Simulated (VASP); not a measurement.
# GdCd₂ seen along its three axes

GdCd₂ in the hexagonal space group P6/mmm, with a = 4.920 Å and c = 3.381 Å. The picture shows the structure after relaxing cell and atoms with PBEsol+U in VASP.

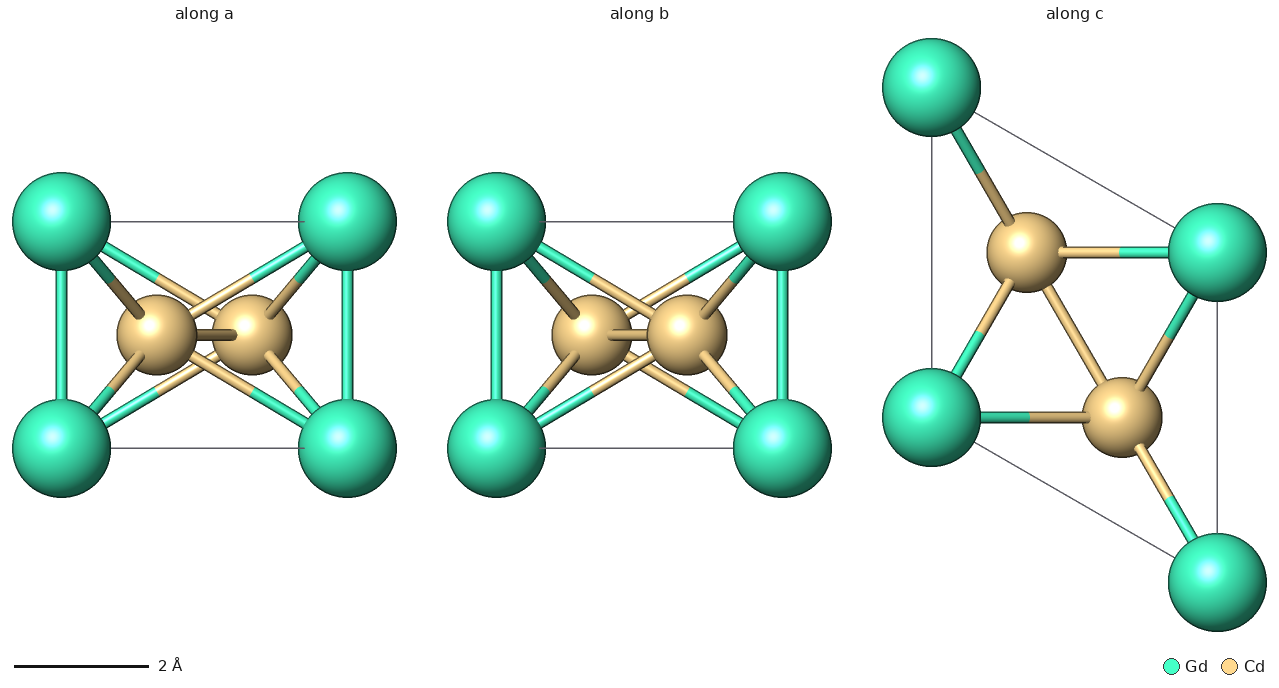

Down c the outline of the cell is a rhombus with angles of 60° and 120°, 4.92 Å on a side. The other two views show the cell's height c = 3.38 Å.

Atoms that lie behind one another merge in such a view: the 10 balls drawn show at 6 places down a, 6 places down b and 6 places down c.

Whether GdCd₂ takes this structure at room conditions isn't tested here.

Run time: 82 s on 8 MPI ranks of Intel Xeon Platinum 8259CL at 2.50GHz (Skylake/Cascade Lake), shared host (VASP, cell relaxation, PBEsol+U, spin-polarised, GdCd2, 3 atoms, k-mesh 5×5×6, cutoff 450 eV).
